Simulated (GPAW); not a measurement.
# X-ray absorption near the Nb L₃ edge of NbRu: what the core hole does

NbRu in the cubic space group Pm3̄m, a = 3.184 Å. The nearest neighbours of the Nb atom in question are eight Ru at 2.76 Å and six Nb at 3.18 Å. GPAW gave the spectrum, with LDA and dipole transitions into the empty bands. Each line is drawn as a Gaussian of 1.66 eV full width that widens to 3.5 eV at 25 eV.

Both curves are for the same site and scaled to the same mean over the first 20 eV, so a change of the whole doesn't show. Each counts energy from its own Fermi level.

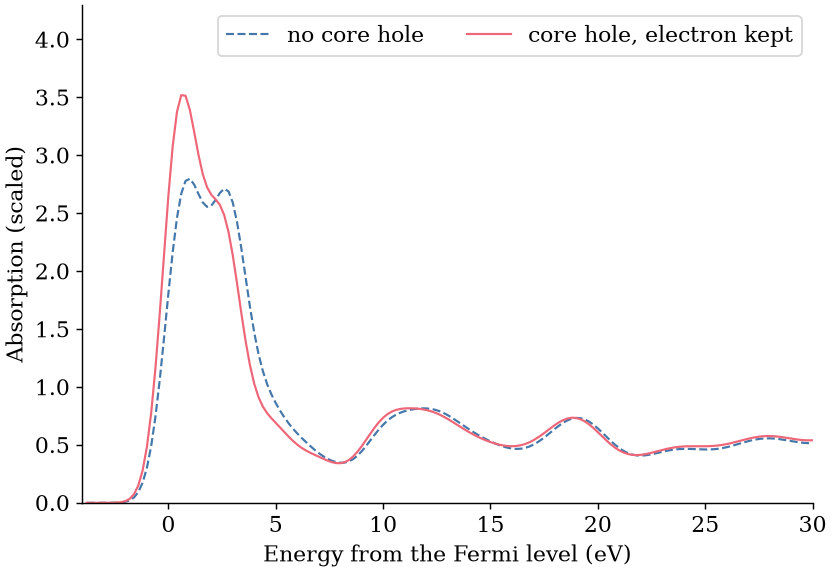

Point by point the curves differ by up to 26 % of the greatest height. A strong maximum moves from 1.0 to 0.7 eV and grows to 1.3 times its height. Only the L₃ part is shown: the L₂ edge isn't added. Only 7.1 Å part a hole from its images, so a larger cell could change the shape somewhat.

Unless a measurement is named, the values are calculated.

Run times and hardware (GPAW, LDA, NbRu, cutoff 430 eV), all on 4 MPI ranks of Arm Neoverse V2, shared host:

| run | atoms | k-mesh | spectrum's k-mesh | empty bands | core hole | wall time |
| --- | --- | --- | --- | --- | --- | --- |
| SCF | 2 | 8×8×8 | – | – | – | 7.3 s |
| core-level spectrum | 2 | 11×11×11 | 8×8×8 | 33 | – | 13 s |
| core-level spectrum | 18 | 4×4×4 | 4×4×4 | 265 | XCH | 10 min |
